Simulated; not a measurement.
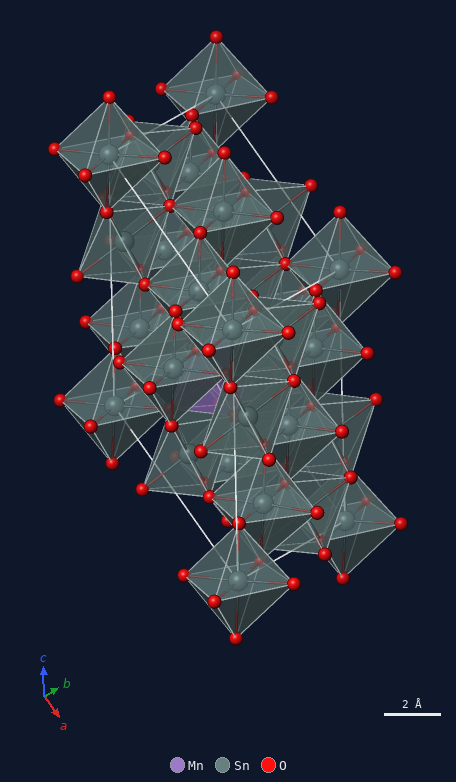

Figure 1. The structure (polyhedral view of the cell of the calculation, seen slightly off an axis; polyhedra are completed across the faces of the cell).

# Run report: MnSn15O32 (charge +1), single-point calculation (part 1 of 2)

MnSn15O32 (defect cell, 48 atoms in the cell, total charge +1), computed with DFT, PBE, dispersion d4, plane waves, PAW, spin-polarised.

The structure derives from a Materials Project entry.

Input file:
```yaml
crystal:
  lattice:
    - [4.8271903445, 4.8271903445, -6.4763045098]
    - [-4.8271903445, 4.8271903445, 6.4763045098]
    - [4.8271903445, -4.8271903445, 6.4763045098]
  atoms:
    - { symbol: Mn, position: [0.5, 0.375, 0.375], spin: 4.0 }
    - { symbol: Sn, position: [0.5, 0.6222360962, 0.6222360962] }
    - { symbol: Sn, position: [0.5, 0.875, 0.875] }
    - { symbol: Sn, position: [0.5, 0.1277639038, 0.1277639038] }
    - { symbol: Sn, position: [0.0, 0.875, 0.375] }
    - { symbol: Sn, position: [0.0, 0.125, 0.625] }
    - { symbol: Sn, position: [0.0, 0.375, 0.875] }
    - { symbol: Sn, position: [0.0, 0.625, 0.125] }
    - { symbol: Sn, position: [0.0015590468, 0.0017817929, 0.0017817929] }
    - { symbol: Sn, position: [0.0015590468, 0.2497772539, 0.2497772539] }
    - { symbol: Sn, position: [-0.0015590468, 0.5002227461, 0.5002227461] }
    - { symbol: Sn, position: [-0.0015590468, 0.7482182071, 0.7482182071] }
    - { symbol: Sn, position: [0.5, 0.496899742, 0.0039182954] }
    - { symbol: Sn, position: [0.5, 0.7460817046, 0.253100258] }
    - { symbol: Sn, position: [0.5, 0.0039182954, 0.496899742] }
    - { symbol: Sn, position: [0.5, 0.253100258, 0.7460817046] }
    - { symbol: O, position: [0.5, 0.5182403173, 0.2317596827] }
    - { symbol: O, position: [0.5, 0.7786069109, 0.4727860059] }
    - { symbol: O, position: [0.5, 0.0320730765, 0.7179269235] }
    - { symbol: O, position: [0.5, 0.2772139941, 0.9713930891] }
    - { symbol: O, position: [-0.0047665543, 0.0256258365, 0.2196076092] }
    - { symbol: O, position: [0.0, 0.2790701422, 0.4709298578] }
    - { symbol: O, position: [0.0047665543, 0.5303923908, 0.7243741635] }
    - { symbol: O, position: [0.0, 0.7790701422, 0.9709298578] }
    - { symbol: O, position: [0.5, 0.2317596827, 0.5182403173] }
    - { symbol: O, position: [0.5, 0.4727860059, 0.7786069109] }
    - { symbol: O, position: [0.5, 0.7179269235, 0.0320730765] }
    - { symbol: O, position: [0.5, 0.9713930891, 0.2772139941] }
    - { symbol: O, position: [0.0047665543, 0.7243741635, 0.5303923908] }
    - { symbol: O, position: [0.0, 0.9709298578, 0.7790701422] }
    - { symbol: O, position: [-0.0047665543, 0.2196076092, 0.0256258365] }
    - { symbol: O, position: [0.0, 0.4709298578, 0.2790701422] }
    - { symbol: O, position: [0.3160449515, 0.1687412452, 0.1687412452] }
    - { symbol: O, position: [0.3160449515, 0.3973037063, 0.3973037063] }
    - { symbol: O, position: [0.306987114, 0.6525910435, 0.6525910435] }
    - { symbol: O, position: [0.306987114, 0.9043960705, 0.9043960705] }
    - { symbol: O, position: [0.8063690504, 0.6510413002, 0.1554621722] }
    - { symbol: O, position: [0.8063690504, 0.9009068782, 0.4053277502] }
    - { symbol: O, position: [0.8063690504, 0.1554621722, 0.6510413002] }
    - { symbol: O, position: [0.8063690504, 0.4053277502, 0.9009068782] }
    - { symbol: O, position: [0.6839550485, 0.3526962937, 0.3526962937] }
    - { symbol: O, position: [0.6839550485, 0.5812587548, 0.5812587548] }
    - { symbol: O, position: [0.693012886, 0.8456039295, 0.8456039295] }
    - { symbol: O, position: [0.693012886, 0.0974089565, 0.0974089565] }
    - { symbol: O, position: [0.1936309496, 0.8490931218, 0.3446722498] }
    - { symbol: O, position: [0.1936309496, 0.0989586998, 0.5945378278] }
    - { symbol: O, position: [0.1936309496, 0.3446722498, 0.8490931218] }
    - { symbol: O, position: [0.1936309496, 0.5945378278, 0.0989586998] }
  host:
    lattice:
      - [4.8271903445, 0.0, 0.0]
      - [0.0, 4.8271903445, 0.0]
      - [0.0, 0.0, 3.2381522549]
    atoms:
      - { symbol: Sn, position: [0.5, 0.5, 0.5] }
      - { symbol: Sn, position: [0.0, 0.0, 0.0] }
      - { symbol: O, position: [0.1934234769, 0.8065765231, 0.5] }
      - { symbol: O, position: [0.8065765231, 0.1934234769, 0.5] }
      - { symbol: O, position: [0.3065765231, 0.3065765231, 0.0] }
      - { symbol: O, position: [0.6934234769, 0.6934234769, 0.0] }
total_charge: 1
basis:
  ecutwfc: 420
  xc_grid: 2
kpoints:
  mp_grid: { grid: [2, 2, 2], shift: [0.5, 0.5, 0.5] }
hamiltonian:
  xc: pbe
  dispersion: d4
scf:
  occupations: { method: gaussian, width: 0.01 }
output:
  forces: true
  eigenvalues: true
magnetization:
  spin_polarized: true
```

Hardware: 4 threads of Arm Neoverse V2, 24 GiB of memory available, shared host.

Run as:
```bash
dft run input.yaml --threads 4 --pin off --max-ram 10240MiB --backend cpu --events-out ev --progress --plain --runs-dir out
```

Log:
```
Engine: dft, aarch64-unknown-linux-gnu
Pseudopotentials: kind: paw
Pseudopotential: Mn, paw, valence charge 15, recommended cutoff 420 eV (normal), Mn.paw
Pseudopotential: Sn, paw, valence charge 14, recommended cutoff 420 eV (normal), Sn.paw
Pseudopotential: O, paw, valence charge 6, recommended cutoff 420 eV (normal), O.paw
Functional definition: PBE
  parameter kappa = 0.804
  parameter beta = 0.06672455060314922
  exchange = pbe_x(kappa = kappa, mu = beta*pi^2/3)
  correlation = pbe_c(beta = beta)
Crystal: 48 atoms, lattice volume = 603.637 Å³
Basis set: ecut = 420 eV, 11809 PW (Γ), exchange–correlation on 128×128×128 points (8 copies of the dense FFT grid, shifted against one another)
Bands: 258, of which v1, the nominal top of the filled ones, is band 208 counted from 1 (207 counted from 0)
Symmetry: 8 space group operations
Space group: Fmmm (ITA 69), of the structure as read, at distance tolerance 8.5e-5 Å
Magnetic group: BNS 69.521 (UNI 619), of the structure as read, at distance tolerance 8.5e-5 Å
k-points: 3 of 8
Non-local potential: Mn, projectors of the file, l = 0: 3, l = 1: 2, l = 2: 3, l = 3: 1
Non-local potential: Sn, projectors of the file, l = 0: 2, l = 1: 2, l = 2: 2, l = 3: 2
Non-local potential: O, projectors of the file, l = 0: 2, l = 1: 2, l = 2: 1
PAW form: soft (Blöchl's): semilocal exchange-correlation on the pseudo side does not see the compensation charge
PAW one-centre angular grid: Mn, 590 points (default); XC on 64 Gauss nodes
PAW one-centre angular grid: Sn, 590 points (default); XC on 64 Gauss nodes
PAW one-centre angular grid: O, 110 points (default); XC on 64 Gauss nodes
Initial density: superposition of atomic densities (chi_scale 0.1, normalization cell, long waves kept (reshape's long-wave potential 0.12 eV rms))
Starting moments: Σ|m| = 4 μB on 1 of 48 sites
Initial wavefunctions: pseudopotential atomic-orbital guess
Functional: x = pbe(κ = 0.804, μ = 0.2195149727645171), c = pbe(β = 0.06672455060314922)
SCF iter   1: F=—  HF=-112446.959016 eV  |F-HF|=—  |Δ(HF+E_count)|=         —  Δρ=4.80e-2 (↑4.23e-2 ↓4.80e-2)  dr2=4.01e1  dr2_m=7.24e-1  M=2.917 μB ∫|m|=3.538 μB  β_m=0.30  ethr=3.10e-3  ⟨swp⟩=5.0  Hψ=5581  notcnv=0  defer=77
Mixer restart at iter 1: flushing history
preconditioner: auto → Kerker (q_TF=auto, 2.564 Å⁻¹)  [metal: Δε(μ)=0.003 eV  Ē_g=18.912 eV  σ=0.010 eV  W_gap=0.17  n_scr=168 (ndim 8)  ℏωp=30.5 eV  f_vac=0.000  D(μ)=55.20/eV (n_scr^D=684)]
spin=Collinear: Kerker preconditioning applied to the charge; magnetization (m = ρ↑ − ρ↓) channel mixes plain (no charge-response kernel on spin).
SCF iter   2: F=—  HF=-112442.463005 eV  |F-HF|=—  |Δ(HF+E_count)|=    4.50e0  Δρ=3.21e-2 (↑2.92e-2 ↓3.21e-2)  dr2=1.80e1  dr2_m=4.87e-1  M=2.896 μB ∫|m|=3.479 μB  β_m=0.56  ethr=3.10e-3  ⟨swp⟩=2.5  Hψ=3076  notcnv=0  defer=264
SCF iter   3: F=—  HF=-112438.565516 eV  |F-HF|=—  |Δ(HF+E_count)|=    3.90e0  Δρ=1.09e-2 (↑8.76e-3 ↓1.09e-2)  dr2=2.55e0  dr2_m=4.19e-2  M=3.182 μB ∫|m|=3.503 μB  β_m=0.60  ethr=3.10e-3  ⟨swp⟩=3.0  Hψ=2912  notcnv=0  defer=264
SCF iter   4: F=—  HF=-112438.200004 eV  |F-HF|=—  |Δ(HF+E_count)|=   3.66e-1  Δρ=7.46e-3 (↑7.46e-3 ↓4.83e-3)  dr2=7.81e-1  dr2_m=5.33e-2  M=2.501 μB ∫|m|=3.230 μB  β_m=0.60  ethr=6.12e-4  ⟨swp⟩=3.0  Hψ=3053  notcnv=0  defer=262
SCF iter   5: F=—  HF=-112438.288152 eV  |F-HF|=—  |Δ(HF+E_count)|=   8.81e-2  Δρ=4.05e-3 (↑4.05e-3 ↓2.36e-3)  dr2=1.84e-1  dr2_m=1.83e-2  M=2.500 μB ∫|m|=3.119 μB  β_m=0.80  ethr=1.88e-4  ⟨swp⟩=2.8  Hψ=2887  notcnv=0  defer=262
preconditioner: auto → Resta (q_TF=auto, 2.564 Å⁻¹)  ε∞=3.7  [insulator: Δε(μ)=0.039 eV  Ē_g=18.521 eV  σ=0.010 eV  W_gap=0.50  n_scr=168 (ndim 8)  ℏωp=30.5 eV  f_vac=0.023  D(μ)=28.71/eV (n_scr^D=274)  ε∞_Penn≈3.7]
spin=Collinear: Resta preconditioning applied to the charge; magnetization (m = ρ↑ − ρ↓) channel mixes plain (no charge-response kernel on spin).
SCF iter   6: F=—  HF=-112438.406341 eV  |F-HF|=—  |Δ(HF+E_count)|=   1.18e-1  Δρ=5.04e-3 (↑5.04e-3 ↓2.78e-3)  dr2=3.63e-1  dr2_m=2.19e-2  M=2.500 μB ∫|m|=3.180 μB  β_m=0.60  ethr=4.41e-5  ⟨swp⟩=3.0  Hψ=2859  notcnv=0  defer=262
SCF iter   7: F=—  HF=-112438.361721 eV  |F-HF|=—  |Δ(HF+E_count)|=   4.46e-2  Δρ=1.47e-3 (↑1.47e-3 ↓6.42e-4)  dr2=2.51e-2  dr2_m=1.89e-3  M=2.499 μB ∫|m|=3.105 μB  β_m=0.66  ethr=4.41e-5  ⟨swp⟩=2.0  Hψ=2371  notcnv=0  defer=262
SCF iter   8: F=—  HF=-112438.368629 eV  |F-HF|=—  |Δ(HF+E_count)|=   6.91e-3  Δρ=2.41e-3 (↑2.41e-3 ↓9.36e-4)  dr2=5.97e-2  dr2_m=6.98e-3  M=2.412 μB ∫|m|=3.039 μB  β_m=0.47  ethr=6.04e-6  ⟨swp⟩=2.0  Hψ=2576  notcnv=0  defer=262  recentre
SCF iter   9: F=—  HF=-112438.363232 eV  |F-HF|=—  |Δ(HF+E_count)|=   5.40e-3  Δρ=7.04e-4 (↑7.04e-4 ↓2.61e-4)  dr2=4.97e-3  dr2_m=6.07e-4  M=2.500 μB ∫|m|=3.092 μB  β_m=0.59  ethr=6.04e-6  ⟨swp⟩=2.0  Hψ=2081  notcnv=0  defer=262
SCF iter  10: F=—  HF=-112438.364217 eV  |F-HF|=—  |Δ(HF+E_count)|=   9.85e-4  Δρ=2.01e-4 (↑2.01e-4 ↓1.87e-4)  dr2=8.07e-4  dr2_m=3.14e-5  M=2.492 μB ∫|m|=3.078 μB  β_m=0.57  ethr=1.20e-6  ⟨swp⟩=2.0  Hψ=2828  notcnv=0  defer=262
SCF iter  11: F=—  HF=-112438.364253 eV  |F-HF|=—  |Δ(HF+E_count)|=   3.59e-5  Δρ=7.77e-5 (↑7.77e-5 ↓5.95e-5)  dr2=6.03e-5  dr2_m=1.02e-5  M=2.490 μB ∫|m|=3.074 μB  β_m=0.68  ethr=1.94e-7  ⟨swp⟩=2.0  Hψ=2084  notcnv=0  defer=262
SCF iter  12: F=—  HF=-112438.364471 eV  |F-HF|=—  |Δ(HF+E_count)|=   2.18e-4  Δρ=6.93e-5 (↑6.93e-5 ↓3.67e-5)  dr2=3.95e-5  dr2_m=9.18e-6  M=2.493 μB ∫|m|=3.075 μB  β_m=0.73  ethr=1.45e-8  ⟨swp⟩=2.0  Hψ=2818  notcnv=0  defer=262
SCF iter  13: F=—  HF=-112438.364481 eV  |F-HF|=—  |Δ(HF+E_count)|=   1.02e-5  Δρ=4.76e-5 (↑4.76e-5 ↓1.43e-5)  dr2=1.92e-5  dr2_m=2.46e-6  M=2.493 μB ∫|m|=3.074 μB  β_m=0.69  ethr=9.49e-9  ⟨swp⟩=2.0  Hψ=2796  notcnv=0  defer=262
SCF iter  14: F=—  HF=-112438.364481 eV  |F-HF|=—  |Δ(HF+E_count)|=   2.76e-7  Δρ=1.17e-5 (↑1.17e-5 ↓8.47e-6)  dr2=1.54e-6  dr2_m=1.63e-7  M=2.494 μB ∫|m|=3.074 μB  β_m=0.70  ethr=4.62e-9  ⟨swp⟩=2.0  Hψ=2796  notcnv=0  defer=262
SCF iter  15: F=—  HF=-112438.364481 eV  |F-HF|=—  |Δ(HF+E_count)|=   3.36e-7  Δρ=8.93e-6 (↑8.93e-6 ↓3.86e-6)  dr2=7.98e-7  dr2_m=9.03e-8  M=2.494 μB ∫|m|=3.074 μB  β_m=0.70  ethr=3.70e-10  ⟨swp⟩=2.0  Hψ=2790  notcnv=0  defer=262
SCF iter  16: F=—  HF=-112438.364481 eV  |F-HF|=—  |Δ(HF+E_count)|=   5.91e-8  Δρ=4.13e-6 (↑4.13e-6 ↓1.76e-6)  dr2=2.04e-7  dr2_m=1.83e-8  M=2.494 μB ∫|m|=3.074 μB  β_m=0.60  ethr=1.92e-10  ⟨swp⟩=2.0  Hψ=2790  notcnv=0  defer=262
SCF iter  17: F=—  HF=-112438.364481 eV  |F-HF|=—  |Δ(HF+E_count)|=   5.05e-9  Δρ=2.72e-6 (↑2.72e-6 ↓1.72e-6)  dr2=8.55e-8  dr2_m=1.47e-8  M=2.494 μB ∫|m|=3.074 μB  β_m=0.53  ethr=4.90e-11  ⟨swp⟩=2.0  Hψ=2790  notcnv=0  defer=262
SCF iter  18: F=—  HF=-112438.364481 eV  |F-HF|=—  |Δ(HF+E_count)|=   5.20e-9  Δρ=1.93e-6 (↑1.93e-6 ↓6.41e-7)  dr2=3.07e-8  dr2_m=6.09e-9  M=2.494 μB ∫|m|=3.074 μB  β_m=0.76  ethr=2.06e-11  ⟨swp⟩=1.5  Hψ=1552  notcnv=0  defer=262
SCF iter  19: F=-112438.364481 eV  HF=-112438.364481 eV  |F-HF|=6.72e-8  |Δ(HF+E_count)|=   6.32e-9  Δρ=2.22e-6 (↑2.22e-6 ↓9.68e-7)  dr2=7.17e-8  dr2_m=3.57e-9  M=2.494 μB ∫|m|=3.074 μB  ethr=7.37e-12  ⟨swp⟩=11.2  Hψ=7934  notcnv=0
WARN: dispersion: an atom stands within reach of a switch of its C6 between two reference coordination numbers of its element: through that C6 alone, e_disp changes by 0.025 eV or more while the distances to its neighbours run over a stretch of 0.05 Å that contains this geometry (sites counted from 0 in the run's list of atoms or, in a supercell that it derives, in that cell's: here a list of 48) — site 0 (Mn): coordination number 4.871 (about 4.57 to 5.17 with every neighbour 0.05 Å farther or nearer), switch near 5.119 between the references 1.459 (weight 1.00) and 8.780 (weight 0.00), e_disp changing by some 0.16 eV. This is how the published method behaves, and the energy and the forces stay consistent. Where you compare this geometry's total energy with another's, compare their components.e_disp too, and, where the geometries are yours to choose, keep both on one side of the switch, which a site's coordination number tells: a relaxation that ends in reach of it can search the other side under relax.adjacent_minimum: search, except where no move that the cell, the constraints and the symmetry allow carries the atom there
SCF 1 converged in 19 iterations: F = -112438.364481 eV  dr2 = 7.17e-8
  greatest PAW one-centre occupation: 1.000 electrons in one spin orbital (limit 2), on the Mn atom at site 0 (counted from 0), in its partial waves of l = 0
```

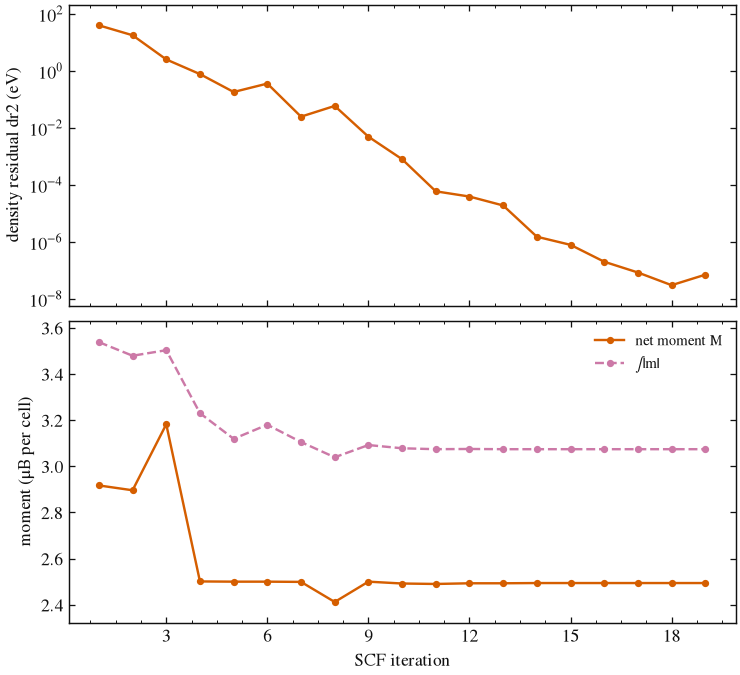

Figure 2. Convergence of the self-consistent field: density residual dr2 and magnetic moment against the SCF iteration. The residual falls unevenly and jumps up by a factor of two or more 2 times on the way down. The net moment goes from 2.9 to 2.5 μB per cell.

```
SCF converged after 19 iterations
Magnetization: 2.4942 μB (209.2471 up, 206.7529 down)
Absolute magnetization: 3.0881 μB (∫|ρ↑−ρ↓|, with the PAW one-centre terms)
Spin contamination: 0.1852 ħ² per cell (⟨S²⟩ above its minimum at these occupations)
Per-site moments (μB) at R_I (Å): [(2.261276601097404, 0.8007334931256168), (0.003991408340639037, 0.86139154297906), (-6.639610875008274e-5, 0.8648310827040255), (0.003991408340638988, 0.8613915429790596), (7.192664441832043e-5, 0.8618532949371052), (0.0001344930100733347, 0.8625533586840882), (7.192664441831635e-5, 0.8618532949371052), (0.00013449301007349248, 0.862553358684088), (0.0007869755638735568, 0.8588567087812492), (0.0007869755638735492, 0.8588567087812499), (0.0007869755638736865, 0.8588567087812495), (0.0007869755638737393, 0.8588567087812501), (0.0007173074910266731, 0.855423696898879), (0.0007173074910266535, 0.855423696898879), (0.0007173074910265572, 0.855423696898879), (0.0007173074910266801, 0.8554236968988792), (-0.019127907643341623, 0.8067308126349153), (0.005091972570924099, 0.855423696898879), (-0.0027760991667849276, 0.8591416159012848), (0.005091972570924397, 0.855423696898879), (-0.008671174034381151, 0.8588567087812492), (-0.004386220367002536, 0.8632206946367215), (-0.008671174034381038, 0.8588567087812495), (-0.004386220367002453, 0.8632206946367215), (-0.019127907643341747, 0.8067308126349158), (0.00509197257092406, 0.8554236968988792), (-0.002776099166784847, 0.8591416159012848), (0.005091972570924331, 0.855423696898879), (-0.008671174034381094, 0.8588567087812495), (-0.004386220367002506, 0.8632206946367215), (-0.008671174034381132, 0.8588567087812492), (-0.004386220367002636, 0.8632206946367215), (-0.008425453492177137, 0.8007334931256169), (-0.00842545349217701, 0.8007334931256174), (-0.005149388248941244, 0.8648310827040255), (-0.005149388248941373, 0.8648310827040261), (0.00014211064673695843, 0.8619970742849117), (0.00014211064673684163, 0.861997074284913), (0.00014211064673673993, 0.861997074284912), (0.00014211064673676606, 0.861997074284913), (-0.008425453492177144, 0.8007334931256169), (-0.008425453492176839, 0.8007334931256168), (-0.005149388248941444, 0.8648310827040255), (-0.005149388248941578, 0.8648310827040261), (0.00014211064673683754, 0.8619970742849119), (0.000142110646736832, 0.8619970742849128), (0.0001421106467368509, 0.8619970742849119), (0.00014211064673686586, 0.8619970742849128)]
Free energy (F): -112438.364481 eV
Harris-Foulkes:  -112438.364481 eV  (|F-HF|=6.72e-8)
Internal energy: -112438.362966 eV  (E = F + TS)
E sigma→0 (E₀):  -112438.363724 eV
Entropy (-TS):   -0.001515 eV (-0.032 meV/atom)
Fermi energy:    8.409902 eV
--- Per-component energies (eV) ---
  E_band       = -1572.569432
  E_kinetic    = 8698.454195
  E_local      = -25444.407884  (includes V_loc(G=0)·N_el)
  E_nonlocal   = 1331.347845
  E_hartree    = 12692.879798
  E_xc         = -8144.391655
  E_vxc        = -4524.667276  (∫ρ·V_xc dr)
  E_paw        = -68565.313440  (= ΣΔE_a)
  E_vpaw       = -7019.146794  (= ΣTr[D̂ρ^β])
  E_aug_tail   = 0.078303  (compensation charges beyond the density's cutoff)
  E_ewald      = -32994.989603
  E_disp       = -12.020525  (pairwise vdW)
  E_smearing   = -0.001515  (= −TS)
  E_closure    = -0.000000  (closes the sum)
  E_deformation_potential = 16.763056  (in the stress; not in F)
  Σ components = -112438.364481   (vs F -112438.364481, Δ=0.00e0)
--- Forces (eV/Å), atoms counted from 1 ---
  atom   1  Mn     0.00000000     0.00000000     0.00000000
  atom   2  Sn     0.00000000     0.00000000    -0.01071447
  atom   3  Sn     0.00000000     0.00000000     0.00000000
  atom   4  Sn     0.00000000     0.00000000     0.01071447
  atom   5  Sn     0.00000000    -0.00000000     0.00000000
  atom   6  Sn    -0.00000000     0.00000000     0.00000000
  atom   7  Sn    -0.00000000    -0.00000000     0.00000000
  atom   8  Sn     0.00000000    -0.00000000     0.00000000
  atom   9  Sn     0.00671417     0.00671417     0.00702499
  atom  10  Sn     0.00671417     0.00671417    -0.00702499
  atom  11  Sn    -0.00671417    -0.00671417     0.00702499
  atom  12  Sn    -0.00671417    -0.00671417    -0.00702499
  atom  13  Sn    -0.00031344     0.00031344     0.00573664
  atom  14  Sn    -0.00031344     0.00031344    -0.00573664
  atom  15  Sn     0.00031344    -0.00031344     0.00573664
  atom  16  Sn     0.00031344    -0.00031344    -0.00573664
  atom  17  O      0.00371104    -0.00371104     0.00000000
  atom  18  O      0.00007869    -0.00007869     0.00002313
  atom  19  O      0.00263880    -0.00263880     0.00000000
  atom  20  O      0.00007869    -0.00007869    -0.00002313
  atom  21  O      0.00858601    -0.00788303     0.00000000
  atom  22  O      0.00284937    -0.00284937     0.00000000
  atom  23  O      0.00788303    -0.00858601     0.00000000
  atom  24  O      0.00284937    -0.00284937     0.00000000
  atom  25  O     -0.00371104     0.00371104     0.00000000
  atom  26  O     -0.00007869     0.00007869     0.00002313
  atom  27  O     -0.00263880     0.00263880     0.00000000
  atom  28  O     -0.00007869     0.00007869    -0.00002313
  atom  29  O     -0.00858601     0.00788303     0.00000000
  atom  30  O     -0.00284937     0.00284937     0.00000000
  atom  31  O     -0.00788303     0.00858601     0.00000000
  atom  32  O     -0.00284937     0.00284937     0.00000000
  atom  33  O      0.00017983     0.00017983    -0.00567224
  atom  34  O      0.00017983     0.00017983     0.00567224
  atom  35  O     -0.00405645    -0.00405645     0.00133476
  atom  36  O     -0.00405645    -0.00405645    -0.00133476
  atom  37  O     -0.00437654    -0.00394927    -0.00250951
  atom  38  O     -0.00437654    -0.00394927     0.00250951
  atom  39  O     -0.00394927    -0.00437654    -0.00250951
  atom  40  O     -0.00394927    -0.00437654     0.00250951
  atom  41  O     -0.00017983    -0.00017983    -0.00567224
  atom  42  O     -0.00017983    -0.00017983     0.00567224
  atom  43  O      0.00405645     0.00405645     0.00133476
  atom  44  O      0.00405645     0.00405645    -0.00133476
  atom  45  O      0.00437654     0.00394927    -0.00250951
```
